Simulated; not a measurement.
# CaTl (Pm-3m): electron–phonon couplings under several functionals

Do a meta-GGA, a Hubbard U or exact exchange strengthen the electron–phonon matrix elements of CaTl (Pm-3m)?

Program: an electronic-structure code. Level of theory: DFT PBEsol, scalar-relativistic, plane waves, PAW, in the first sound run; inputs show where later runs differ. Results are calculated unless marked as measured.

**1. The starting structure**

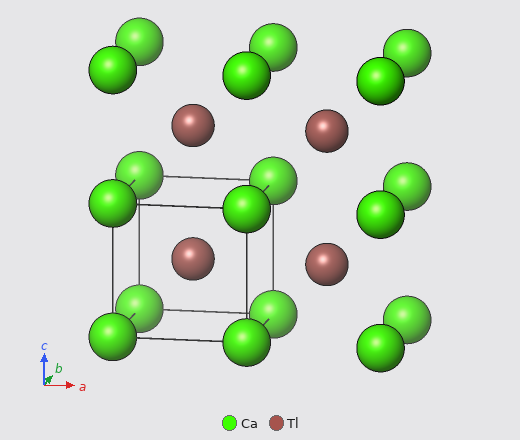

The starting structure, seen slightly off an axis (calcium green, thallium brown). 2×1×2 cells are drawn. Some periodic images of atoms are drawn too.

As a file:

```cif
data_structure
_symmetry_space_group_name_H-M 'Pm-3m'
_symmetry_Int_Tables_number 221
_cell_length_a 3.8470
_cell_length_b 3.8470
_cell_length_c 3.8470
_cell_angle_alpha 90.000
_cell_angle_beta 90.000
_cell_angle_gamma 90.000
_cell_volume 56.93
loop_
_atom_site_label
_atom_site_type_symbol
_atom_site_symmetry_multiplicity
_atom_site_Wyckoff_symbol
_atom_site_fract_x
_atom_site_fract_y
_atom_site_fract_z
_atom_site_occupancy
Ca1 Ca 1 a 0.00000 0.00000 0.00000 1
Tl1 Tl 1 b 0.50000 0.50000 0.50000 1
```

**2. Relaxing cell and atoms**

The structure is brought to rest under this functional.

The input, input.yaml:

```yaml
crystal:
  lattice:
    - [3.847, 0.0, 0.0]
    - [0.0, 3.847, 0.0]
    - [0.0, 0.0, 3.847]
  atoms:
    - { symbol: Ca, position: [0.0, 0.0, 0.0] }
    - { symbol: Tl, position: [0.5, 0.5, 0.5] }
kpoints:
  mp_grid: { grid: [8, 8, 8] }
hamiltonian:
  xc: pbesol
scf:
  occupations: { method: gaussian, width: 0.1 }
output:
  forces: true
  stress: true
  eigenvalues: true
relax:
  adjacent_minimum: "off"
  f_tol: 0.005
  max_steps: 80
  cell: { stress_tol: 0.05 }
```

Run with:

```sh
> dft run input.yaml --threads 4 --pin off --max-ram 20480MiB --backend cpu --events-out ev --progress --plain --runs-dir out
```

Numbers of over 12 decimals in the logs are rounded to 6 here.

Output:

```text
[the first part of the log is left out]
  E_xc         = -364.618511
  E_vxc        = -312.776299  (∫ρ·V_xc dr)
  E_paw        = -10855.179217  (= ΣΔE_a)
  E_vpaw       = -340.038675  (= ΣTr[D̂ρ^β])
  E_aug_tail   = 0.000028  (compensation charges beyond the density's cutoff)
  E_ewald      = -1829.658094
  E_core_change = 0.157059  (= ΣΔE_core)
  E_smearing   = -0.011063  (= −TS)
  E_closure    = 0.000000  (closes the sum)
  Σ components = -13090.406062   (vs F -13090.406062, Δ=0.00e0)
--- Forces (eV/Å), atoms counted from 1 ---
  atom   1  Ca     0.00000000     0.00000000     0.00000000
  atom   2  Tl     0.00000000     0.00000000     0.00000000
  max |Σ_I F_I| component: 6.00e-29 eV/Å
--- Stress (GPa, compression-positive) ---
        0.004819      -0.000000       0.000000
        0.000000       0.004819       0.000000
        0.000000       0.000000       0.004819
  P = ⅓ Tr σ = 0.0048 GPa (0.048 kbar)
--- Band table (eV; the first three rows and the last of 35) ---
  k-point 0: bands = ["-31.8227", "-12.8870", "-12.8870", "-12.8870", "-2.1704", "-2.1704", "-1.9591", "-1.9591", "-1.9591", "0.9044", "10.7134", "10.7134", "12.4715", "12.4715", "12.4715", "13.5273"]
  k-point 1: bands = ["-31.8217", "-12.9041", "-12.8859", "-12.8859", "-2.1665", "-2.1374", "-1.9682", "-1.9682", "-1.9572", "1.0701", "9.9896", "10.7437", "12.0857", "12.0857", "12.1749", "13.5192"]
  k-point 2: bands = ["-31.8192", "-12.9452", "-12.8832", "-12.8832", "-2.1569", "-2.0590", "-1.9901", "-1.9901", "-1.9525", "1.5474", "8.2832", "10.8211", "11.5716", "11.5716", "12.6257", "13.4997"]
  k-point 34: bands = ["-31.8023", "-12.9718", "-12.9718", "-12.9718", "-2.1053", "-2.1053", "-2.1053", "-1.7837", "-1.7837", "5.1486", "7.9711", "7.9711", "7.9711", "13.3154", "13.3154", "13.3154"]
--- Relaxed structure (3 steps of the walk, 3 accepted, 1 SCFs on fresh bases) ---
  F+E_penalty+E_count = -13090.40606152 eV   max|allowed force component| = 2.998e-29 eV/Å   (the final SCF, on the basis selected at the relaxed cell)
  cell:  # Å, volume = 55.9115 Å³
    - [3.823845, 0, 0]
    - [0, 3.823845, 0]
    - [0, 0, 3.823845]
  atoms:
    - { symbol: Ca, position: [0, 0, 0] }
    - { symbol: Tl, position: [0.5, 0.5, 0.5] }
```

Wall time 4 s (4 threads of Arm Neoverse N1, shared host); peak memory 0.34 GiB; 14 s of CPU time.

Relaxation path:

| step | energy less that of the first step (eV) | largest force component (eV/Å) | pressure (GPa) | volume (Å³) |
| --- | --- | --- | --- | --- |
| 1 | 0.0000 | 0.0000 | -0.61 | 56.93 |
| 2 | -0.0020 | 0.0000 | -0.12 | 56.10 |
| 3 | -0.0021 | 0.0000 | 0.01 | 55.91 |
| 4 | -0.0020 | 0.0000 | 0.00 | 55.91 |

The log counts 1 steps on a newly chosen plane-wave basis, not all of them marked here; energy and pressure can jump at such steps.

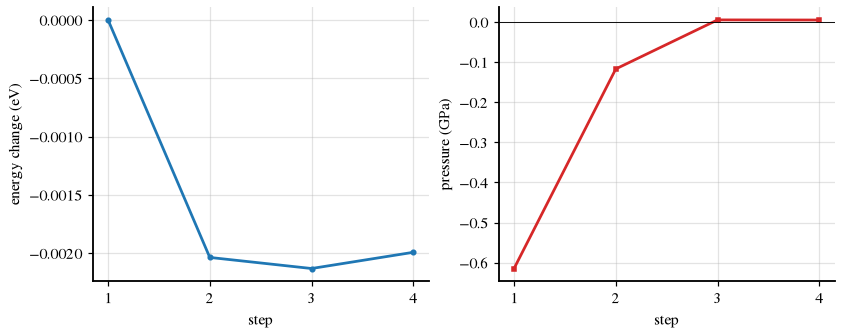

Energy and pressure along the relaxation.

| conventional cell, symmetrised | before | after | change |
| --- | --- | --- | --- |
| a (Å) | 3.847 | 3.824 | -0.6 % |
| b (Å) | 3.847 | 3.824 | -0.6 % |
| c (Å) | 3.847 | 3.824 | -0.6 % |
| volume (Å³/atom) | 28.47 | 27.96 | -1.8 % |

Final coordinates:

```cif
data_structure
_symmetry_space_group_name_H-M 'P 1'
_symmetry_Int_Tables_number 1
_cell_length_a 3.8238
_cell_length_b 3.8238
_cell_length_c 3.8238
_cell_angle_alpha 90.000
_cell_angle_beta 90.000
_cell_angle_gamma 90.000
_cell_volume 55.91
loop_
_atom_site_label
_atom_site_type_symbol
_atom_site_fract_x
_atom_site_fract_y
_atom_site_fract_z
_atom_site_occupancy
Ca1 Ca 0.00000 0.00000 0.00000 1
Tl2 Tl 0.50000 0.50000 0.50000 1
```

Numbers from this step:

| Quantity | Value |
| --- | --- |
| pressure | 0.004819 GPa |
| volume per atom | 27.96 Å³/atom |
| metallic on mesh | yes |
| gap on the k-mesh | 0 eV |

The largest force is now zero by symmetry and the largest stress component 0.0048 GPa, small enough for phonons.

**3. Couplings from displaced supercells: Gaussian smearing of 0.3 eV**

Displaced supercells give the couplings at their own wavevectors under any functional, without linear response.

The input, input.yaml:

```yaml
crystal:
  lattice:
    - [3.8238453755, 0.0, 0.0]
    - [0.0, 3.8238453755, 0.0]
    - [0.0, 0.0, 3.8238453755]
  atoms:
    - { symbol: Ca, position: [0.0, 0.0, 0.0] }
    - { symbol: Tl, position: [0.5, 0.5, 0.5] }
kpoints:
  mp_grid: { grid: [8, 8, 8] }
hamiltonian:
  xc: pbesol
scf:
  occupations: { method: gaussian, width: 0.3 }
output:
  eigenvalues: true
phonons:
  method: fd
  supercell: [2, 2, 2]
  temperatures: { t_max: 1000, t_step: 50 }
  qpath:
    path:
      - [[0.0, 0.0, 0.0], [0.0, 0.5, 0.0], [0.5, 0.5, 0.0], [0.0, 0.0, 0.0], [0.5, 0.5, 0.5], [0.0, 0.5, 0.0]]
      - [[0.5, 0.5, 0.5], [0.5, 0.5, 0.0]]
    npoints: 10
  commensurate_couplings: { mesh: [16, 16, 16] }
```

Output:

```text
[...]
Crystal: 16 atoms, lattice volume = 447.292 Å³
Basis set: ecut = 420 eV, 8733 PW (Γ), exchange–correlation on 108×108×108 points (8 copies of the dense FFT grid, shifted against one another)
Bands: 128, of which v1, the nominal top of the filled ones, is band 92 counted from 1 (91 counted from 0)
Symmetry: 384 space group operations
k-points: 10 of 64
[...]
SCF iter   1: F=—  HF=-104723.499767 eV  |F-HF|=—  |Δ(HF+E_count)|=         —  Δρ=3.90e-8  dr2=1.12e-11  ethr=1.00e-12  ⟨swp⟩=3.0  Hψ=3215  notcnv=0
[...]
SCF iter   2: F=-104723.499767 eV  HF=-104723.499767 eV  |F-HF|=2.91e-11  |Δ(HF+E_count)|=  1.46e-11  Δρ=2.47e-8  dr2=4.78e-12  ethr=1.00e-12  ⟨swp⟩=4.0  Hψ=2504  notcnv=0
SCF 1 converged in 2 iterations: F = -104723.499767 eV  dr2 = 4.78e-12
[...]
Crystal: 2 atoms, lattice volume = 55.911 Å³
Basis set: ecut = 420 eV, 1045 PW (Γ), exchange–correlation on 54×54×54 points (8 copies of the dense FFT grid, shifted against one another)
Bands: 16, of which v1, the nominal top of the filled ones, is band 12 counted from 1 (11 counted from 0)
Symmetry: 48 space group operations
k-points: 35 of 512
[...]
SCF iter   1: F=—  HF=-13090.439104 eV  |F-HF|=—  |Δ(HF+E_count)|=         —  Δρ=2.98e-3  dr2=5.87e-3  ethr=1.77e-3  ⟨swp⟩=6.0  Hψ=3037  notcnv=0
[...]
SCF iter   8: F=-13090.437471 eV  HF=-13090.437471 eV  |F-HF|=3.09e-11  |Δ(HF+E_count)|=  1.82e-11  Δρ=1.71e-7  dr2=3.73e-11  ethr=1.00e-12  ⟨swp⟩=2.3  Hψ=1115  notcnv=0
SCF 2 converged in 8 iterations: F = -13090.437471 eV  dr2 = 3.73e-11
[...]
NSCF: frozen V_eff on 165 k-points
phonons: the bands overlap, so this run is a metal and interpolates without the dipole-dipole term. If the crystal is really an insulator or semiconductor, its LO-TO splitting is missing
Symmetry: 6 space group operations
k-points: 13 of 64 (time reversal used)
iter 1 solved again at ethr=1.09e-8 eV; its pass at ethr=3.10e-3 eV (dr2=2.01e-5 eV) is discarded
[...]
SCF iter   7: F=-104723.499757 eV  HF=-104723.499757 eV  |F-HF|=1.46e-11  |Δ(HF+E_count)|=  2.91e-11  Δρ=3.13e-8  dr2=4.82e-12  ethr=1.00e-12  ⟨swp⟩=5.2  Hψ=5677  notcnv=0
SCF 3 converged in 7 iterations: F = -104723.499757 eV  dr2 = 4.82e-12
[...]
SCF iter   8: F=-104723.499760 eV  HF=-104723.499760 eV  |F-HF|=0.00e0  |Δ(HF+E_count)|=  4.37e-11  Δρ=1.10e-8  dr2=5.32e-13  ethr=1.00e-12  ⟨swp⟩=5.0  Hψ=5533  notcnv=0
SCF 4 converged in 8 iterations: F = -104723.499760 eV  dr2 = 5.32e-13
[...]
SCF converged after 2 iterations
Free energy (F): -104723.499767 eV
[...]
Internal energy: -104723.031901 eV  (E = F + TS)
E sigma→0 (E₀):  -104723.265834 eV
Entropy (-TS):   -0.467866 eV (-29.242 meV/atom)
Fermi energy:    9.329915 eV
[...]
--- Band table (eV; the first three rows and the last of 10) ---
  k-point 0: bands = [... 88 lower, 8.0190, 8.0190, 8.0190, 8.0190, 10.3301, 10.3301, 10.3301, 10.7146, ... 32 higher]
  k-point 1: bands = [... 88 lower, 8.0170, 8.4873, 8.4873, 8.7767, 9.9899, 10.5792, 10.6496, 10.6496, ... 32 higher]
  k-point 2: bands = [... 88 lower, 8.2830, 8.2830, 9.5700, 9.5700, 9.5700, 9.5700, 10.4835, 10.4835, ... 32 higher]
  k-point 9: bands = [... 88 lower, 9.1822, 9.1822, 9.1822, 9.1822, 9.1822, 9.1822, 9.1822, 9.1822, ... 32 higher]
--- Phonons: 2 displaced members + reference (amplitude 0.0025 Å, Σ member SCF iterations 15) ---
  symmetry images taken by strict's conditions (phonons.symmetry_images: auto; settled by the electron–phonon couplings asked for (phonons.commensurate_couplings))
  ASR residual: 1.085e-4 → 0.000e0 eV/Å²; symmetrization residual: 6.646e-6 eV/Å²
  largest component of a force at the reference: 2.7e-28 eV/Å
  ASR residual per site (eV/Å²): 1.08e-4 2.18e-5
  Γ frequencies (cm⁻¹): 0.00 0.00 0.00 135.03 135.03 135.03
  density of states and harmonic sums: on the 16×16×16 q-mesh, interpolated from the force constants of a 2×2×2 supercell (no non-analytic term)
  largest difference from the sums on the solved wave vectors: F 1.02e-1 eV, S 1.34e-4 and C_V 3.23e-5 eV/K
  zero-point energy: 0.035283 eV/cell   skipped modes (ω ≤ 0): 3   left out of the sums: 1.22e-4 of the cell's modes: C_V's classical limit lies that fraction below 3 k_B per atom; for a crystal, a wire or a layer, F and S can be off by more, and a phonons.interpolated_qmesh denser along its periods is the remedy for the sampling
--- Electron–phonon couplings at the supercell's wavevectors ---
  state of the undisplaced supercell: not shown to be the lowest
  width 0.196 eV: 0.8009 states/eV per spin and cell of the deck; 1.0 effective pairs of levels carry the sum of the wavevector with the fewest (too few for a mean over the Fermi surface: type a denser kpoints.mp_grid, or phonons.commensurate_couplings.mesh where the run serves it)
[...]
the sum of the mean-square elements of a wavevector's modes changes by up to 21 % from one width to the next
  largest symmetry spillage (the part of a state that a symmetry operation carries out of the states read, times the state's relative weight): 8.5e-15; largest part of a state at the Fermi level at other wavevectors: 5.7e-15; largest part that the displaced supercells' bands leave out of one (if empty, times its weight): 5.9e-7; largest element of a rigid motion over the largest of one site's: 1.7e-15
--- Electron–phonon couplings at the supercell's wavevectors, on the mesh [16, 16, 16] ---
  state of the deck's cell: not shown to be the lowest (behind its own solve no lower one is searched for)
  the Fermi level of this mesh's own levels, counted from the SCF's: 0.0405 eV
[...]
```

Wall time 68 s (4 threads); peak memory 1.8 GiB.

In the SCF lines HF is the Harris–Foulkes energy and dr2 the Hartree energy of the density residual, in eV; the loop may stop once dr2 is under the threshold and the program's other checks hold. Hψ counts applications of the Hamiltonian.

This step gave:

- zero point energy: 0.03528 eV/cell
- share of imaginary modes in the plain interpolation between solved wavevectors: 0
- highest frequency, solved or plainly interpolated: 174.9 cm⁻¹
- Debye temperature (second moment): 204 K

At the supercell's wavevectors; few wavevectors, no converged lambda. Couplings at the supercell's wavevectors:

| channel | q1 | q2 | q3 | star | mode | omega (meV) | lambda, width 0.196 eV | lambda, width 0.393 eV | <D²> (eV/Å)², width 0.196 eV | <D²> (eV/Å)², width 0.393 eV |
| --- | --- | --- | --- | --- | --- | --- | --- | --- | --- | --- |
| 1 | 0 | 0 | 0 | 1 | 4 | 16.74 | 0.03956 | 0.02651 | 0.04407 | 0.05337 |
| 1 | 0 | 0 | 0 | 1 | 5 | 16.74 | 0.03956 | 0.02651 | 0.04407 | 0.05337 |
| 1 | 0 | 0 | 0 | 1 | 6 | 16.74 | 0.03956 | 0.02651 | 0.04407 | 0.05337 |
| 1 | 0 | 0 | 0.5 | 3 | 1 | 6.358 | 1.117 | 0.5979 | 1.364 | 1.152 |
| 1 | 0 | 0 | 0.5 | 3 | 2 | 6.896 | 0.1114 | 0.07888 | 0.16 | 0.1789 |
| 1 | 0 | 0 | 0.5 | 3 | 3 | 6.896 | 0.1114 | 0.07888 | 0.16 | 0.1789 |
| 1 | 0 | 0 | 0.5 | 3 | 4 | 15.85 | 0.004962 | 0.004197 | 0.007378 | 0.009854 |
| 1 | 0 | 0 | 0.5 | 3 | 5 | 15.85 | 0.004962 | 0.004197 | 0.007378 | 0.009854 |
| 1 | 0 | 0 | 0.5 | 3 | 6 | 20.49 | 0.2393 | 0.1703 | 0.5947 | 0.6683 |
| 1 | 0 | 0.5 | 0.5 | 3 | 1 | 3.143 | 1.315 | 1.088 | 0.359 | 0.4055 |
| 1 | 0 | 0.5 | 0.5 | 3 | 2 | 3.143 | 1.315 | 1.088 | 0.359 | 0.4055 |
| 1 | 0 | 0.5 | 0.5 | 3 | 3 | 6.839 | 0.1786 | 0.1289 | 0.2956 | 0.2911 |
| 1 | 0 | 0.5 | 0.5 | 3 | 4 | 13.59 | 0.05272 | 0.03468 | 0.06754 | 0.06068 |
| 1 | 0 | 0.5 | 0.5 | 3 | 5 | 21.69 | 0.1046 | 0.06408 | 0.3612 | 0.3021 |
| 1 | 0 | 0.5 | 0.5 | 3 | 6 | 21.69 | 0.1046 | 0.06408 | 0.3612 | 0.3021 |
| 1 | 0.5 | 0.5 | 0.5 | 1 | 1 | 5.66 | 1.446 | 1.023 | 1.131 | 1.127 |
| 1 | 0.5 | 0.5 | 0.5 | 1 | 2 | 5.66 | 1.446 | 1.023 | 1.131 | 1.127 |
| 1 | 0.5 | 0.5 | 0.5 | 1 | 3 | 5.66 | 1.446 | 1.023 | 1.131 | 1.127 |
| 1 | 0.5 | 0.5 | 0.5 | 1 | 4 | 19.87 | 0.08457 | 0.05037 | 0.16 | 0.1342 |
| 1 | 0.5 | 0.5 | 0.5 | 1 | 5 | 19.87 | 0.08457 | 0.05037 | 0.16 | 0.1342 |
| 1 | 0.5 | 0.5 | 0.5 | 1 | 6 | 19.87 | 0.08457 | 0.05037 | 0.16 | 0.1342 |

At the supercell's wavevectors; few wavevectors, no converged lambda. The same on a denser k mesh:

| channel | q1 | q2 | q3 | star | mode | omega (meV) | lambda, width 0.196 eV | lambda, width 0.393 eV | <D²> (eV/Å)², width 0.196 eV | <D²> (eV/Å)², width 0.393 eV |
| --- | --- | --- | --- | --- | --- | --- | --- | --- | --- | --- |
| 1 | 0 | 0 | 0 | 1 | 4 | 16.74 | 0.01917 | 0.01767 | 0.02649 | 0.04425 |
| 1 | 0 | 0 | 0 | 1 | 5 | 16.74 | 0.01917 | 0.01767 | 0.02649 | 0.04425 |
| 1 | 0 | 0 | 0 | 1 | 6 | 16.74 | 0.01917 | 0.01767 | 0.02649 | 0.04425 |
| 1 | 0 | 0 | 0.5 | 3 | 1 | 6.358 | 0.603 | 0.3222 | 1.725 | 0.9801 |
| 1 | 0 | 0 | 0.5 | 3 | 2 | 6.896 | 0.02307 | 0.04459 | 0.07765 | 0.1596 |
| 1 | 0 | 0 | 0.5 | 3 | 3 | 6.896 | 0.02307 | 0.04459 | 0.07765 | 0.1596 |
| 1 | 0 | 0 | 0.5 | 3 | 4 | 15.85 | 0.001343 | 0.003911 | 0.00468 | 0.01449 |
| 1 | 0 | 0 | 0.5 | 3 | 5 | 15.85 | 0.001343 | 0.003911 | 0.00468 | 0.01449 |
| 1 | 0 | 0 | 0.5 | 3 | 6 | 20.49 | 0.09418 | 0.1247 | 0.5485 | 0.7725 |
| 1 | 0 | 0.5 | 0.5 | 3 | 1 | 3.143 | 0.4713 | 0.6877 | 0.3125 | 0.409 |
| 1 | 0 | 0.5 | 0.5 | 3 | 2 | 3.143 | 0.4713 | 0.6877 | 0.3125 | 0.409 |
| 1 | 0 | 0.5 | 0.5 | 3 | 3 | 6.839 | 0.03768 | 0.05733 | 0.1514 | 0.2066 |
| 1 | 0 | 0.5 | 0.5 | 3 | 4 | 13.59 | 0.00936 | 0.01172 | 0.02912 | 0.0327 |
| 1 | 0 | 0.5 | 0.5 | 3 | 5 | 21.69 | 0.03244 | 0.03489 | 0.2719 | 0.2623 |
| 1 | 0 | 0.5 | 0.5 | 3 | 6 | 21.69 | 0.03244 | 0.03489 | 0.2719 | 0.2623 |
| 1 | 0.5 | 0.5 | 0.5 | 1 | 1 | 5.66 | 0.8473 | 0.6282 | 1.028 | 0.9555 |
| 1 | 0.5 | 0.5 | 0.5 | 1 | 2 | 5.66 | 0.8473 | 0.6282 | 1.028 | 0.9555 |
| 1 | 0.5 | 0.5 | 0.5 | 1 | 3 | 5.66 | 0.8473 | 0.6282 | 1.028 | 0.9555 |
| 1 | 0.5 | 0.5 | 0.5 | 1 | 4 | 19.87 | 0.04247 | 0.03314 | 0.1245 | 0.1219 |
| 1 | 0.5 | 0.5 | 0.5 | 1 | 5 | 19.87 | 0.04247 | 0.03314 | 0.1245 | 0.1219 |
| 1 | 0.5 | 0.5 | 0.5 | 1 | 6 | 19.87 | 0.04247 | 0.03314 | 0.1245 | 0.1219 |

Among the solved wavevectors the lowest mode, translations apart, is 25.3 cm⁻¹, so these are real on this k mesh.

[end of part 1 of 2]

[Logs are printed without paths, hosts, clocks, repeated set-up lines and the standing remarks that a program may print on its own settings, such as how far it seeks lower states.]

[Hosts, paths, dates, database ids (printed as entryN), source tags and the programs' standing remarks are cut or masked in the printed files.]
